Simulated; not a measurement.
# Be (P6_3/mmc, 2 atoms in the cell): free strain along a against strain, fitted and tested on a withheld row

System: Be (P6_3/mmc, 2 atoms in the cell), 2 Be in the cell. From the study “Be (P6_3/mmc, 2 atoms in the cell) under uniaxial strain along c”.

Method: DFT LDA, scalar-relativistic, plane waves, PAW; PAW set soft_1. Settings shared by all rows: cutoff 420 eV. The PAW files were made for PBE; the program adapts parts of them to the functional of the run, but their partial waves stay those of PBE, an approximation that was not tested in this session. Only the zone centre was solved, so an instability at another wavevector cannot show here.

Stress is positive in compression; energies are extrapolated to zero smearing, and E0 is that at rest; the edges not held and the atoms are relaxed in each cell; all runs use 24×24×12 k points and Methfessel-Paxton smearing of 0.2 eV.

The table, with one value held back:

```tsv
strain (%)	free strain along a (%)
-4	0.2921
-3	0.1888
-2	?
-1	0.0498
0	0.0000
1	-0.0318
2	-0.0593
3	-0.0852
4	-0.1072
```

Fit the rows given and predict the free strain along a at strain = -2 %.

**Law.** A free edge answers a strain in proportion at first, so a cubic holds the ratio and its change. In symbols, y = c0 + c1 x + c2 x² + c3 x³, both in %, with free strain along a in %.

**Fit.** Least squares on 8 rows gives c0 = 0.0021508, c1 = -0.039921, c2 = 0.0056222 and c3 = -6.2589e-4.

```tsv
strain (%)	computed	fit	computed − fit
-4	0.2921	0.29185	0.00025
-3	0.1888	0.18941	-0.00061
-1	0.0498	0.04832	0.00148
0	0.0000	0.00215	-0.00215
1	-0.0318	-0.03277	0.00097
2	-0.0593	-0.06021	0.00091
3	-0.0852	-0.08391	-0.00129
4	-0.1072	-0.10763	0.00043
```

At zero strain the ratio is −c1 = 0.0399, the Poisson ratio for this pair of directions.

**Prediction.** At strain = -2 % the law predicts 0.10949 %. The computed value is 0.1118 %, 0.00231 above the prediction (2.1 % of it). The row lies between fitted rows, so this is an interpolation. The miss is 2 times the rms residual of the fit, 0.00117.

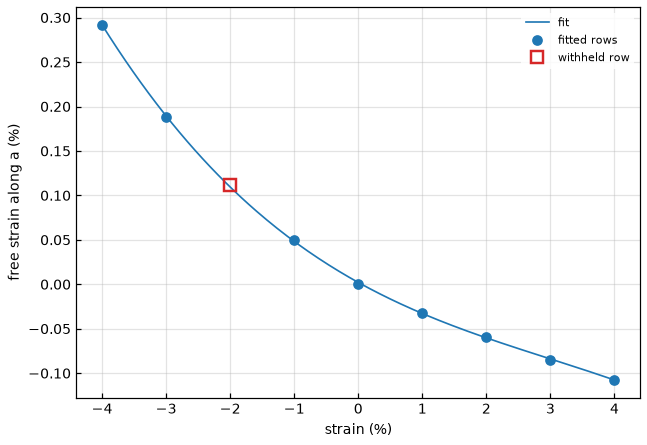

The rows, the fitted law and the withheld row.

Wall times in the study that this comes from, which may hold more runs than are used here (LDA, Be, 2 atoms, cutoff 420 eV), all on 4 threads of Arm Neoverse V2, shared host:

| run | k-mesh | runs | wall time |
| --- | --- | --- | --- |
| cell relaxation | 9×9×6 | 1 | 0.68 s |
| cell relaxation | 21×21×12 | 1 | 2.2 s |
| cell relaxation | 24×24×12 | 9 | 2.7 to 6.9 s each |
| DFPT phonons | 24×24×12 | 9 | 4.7 to 5.2 s each |

[Logs are printed without paths, hosts, clocks, repeated set-up lines and the standing remarks that a program may print on its own settings, such as how far it seeks lower states.]

[Hosts, paths, dates, database ids (printed as entryN), source tags and the programs' standing remarks are cut or masked in the printed files.]
